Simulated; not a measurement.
# Lattice vibrations of GaN along high-symmetry lines

GaN (space group P6₃mc, No. 186); a = 3.152 Å and c = 5.138 Å. Frequencies computed with LDA from displaced atoms in supercells that cover a 6 × 6 × 4 mesh of wavevectors (a plane-wave cutoff of 420 eV and 12 × 12 × 4 k-points for the unit cell), at the computed lattice constants. The density of states beside it is slightly smoothed.

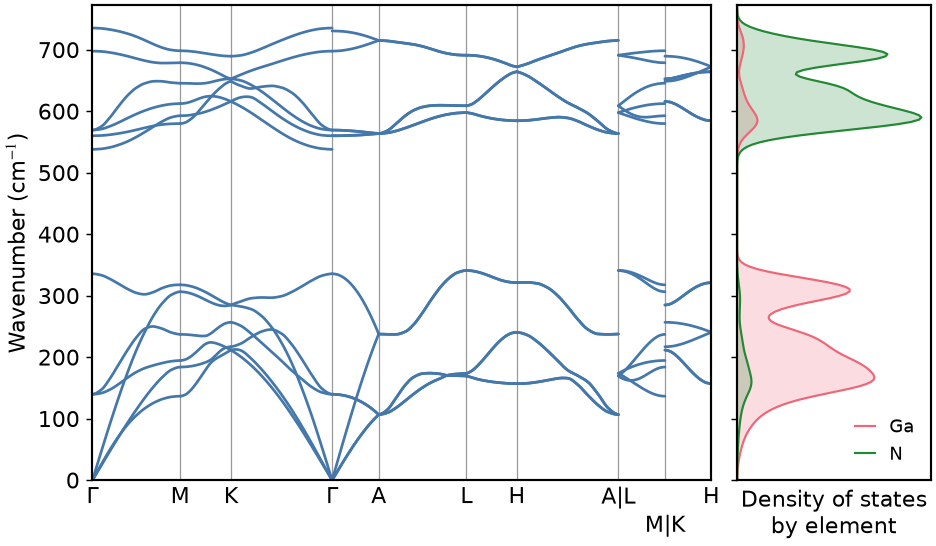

**How many atoms does the primitive cell hold, judging by the number of branches?** Four: there are 12 branches, three for each atom.

**Which of the acoustic branches coincide along a line from Γ?** Along Γ–A, for example, the two lowest branches coincide: they are the transverse acoustic pair, which reaches 107 cm⁻¹ at A.

**What do the slopes of the acoustic branches at Γ tell?** Next to Γ, towards M, the slopes of the three acoustic branches are 3.9, 4.2 and 7.6 km/s; these are the speeds of sound in that direction.

**What is the widest gap in the spectrum on these lines?** It runs from 341 to 538 cm⁻¹, with six branches below it.

Under the gap Ga carries about 95 % of the kinetic energy, over it N carries about 95 %. Close to Γ the long-range electric field of the longitudinal optical vibrations matters: towards M the highest mode starts at 736 cm⁻¹, while without that field no zone-centre mode would lie above 698 cm⁻¹. The splitting depends on the direction from which Γ is reached, so some branches jump there.

Cost of the run (finite-displacement phonons and thermal conductivity, LDA, GaN, 4 atoms in the unit cell, k-mesh 12×12×4, cutoff 420 eV, q-mesh 6×6×4, third-order supercell 3×3×2, dense mesh 23×23×13): 24 min of wall time on 1 × NVIDIA GB200 with 18 threads of Arm Neoverse V2, shared host.
